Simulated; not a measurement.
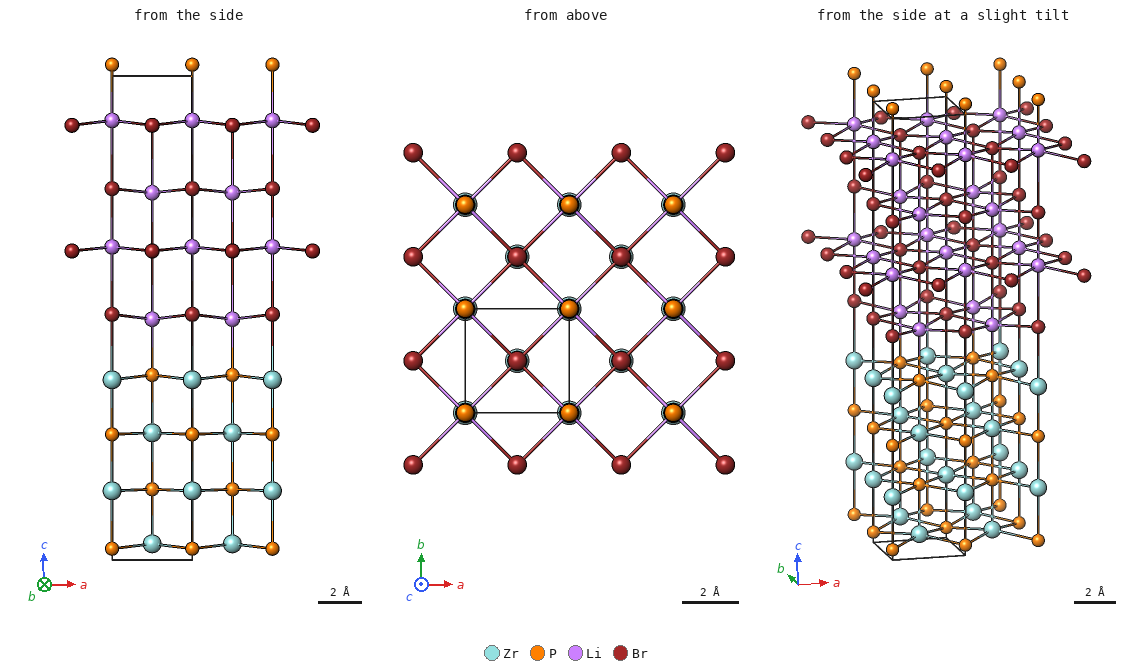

A ball-and-stick picture of a periodic stack of two materials, seen from the side, from above and from the side at a slight tilt; the box is the simulation cell in a reduced setting, and 2×2 cells are drawn in the plane (a layer on the cell's face shows at both ends).

Q: Describe the two parts of the stack.

A: ZrP (1 0 0) (Fm-3m, 8 atoms) and LiBr (1 0 0) (Fm-3m, 8 atoms).

Q: Give the in-plane cell and the period of the stack.

A: The in-plane vectors are 3.74 and 3.74 Å long, those of ZrP, to which LiBr is strained; the stack repeats after 22.6 Å.

The atoms and the stacking vector were relaxed with the program, DFT PBE, scalar-relativistic, plane waves, PAW, the in-plane cell held. The two parents, named as they started, are listed structures, not always the stable forms, and thin layers can change their stacking on relaxation.

The PBE cell relaxation behind this (16 atoms in its input) took 6.8 min on 2 threads (processor not recorded). The command was `dft run input.yaml --threads 2 --pin off --max-ram 6144MiB --backend cpu --events-out ev --progress --plain --runs-dir out`. The program was a development build.
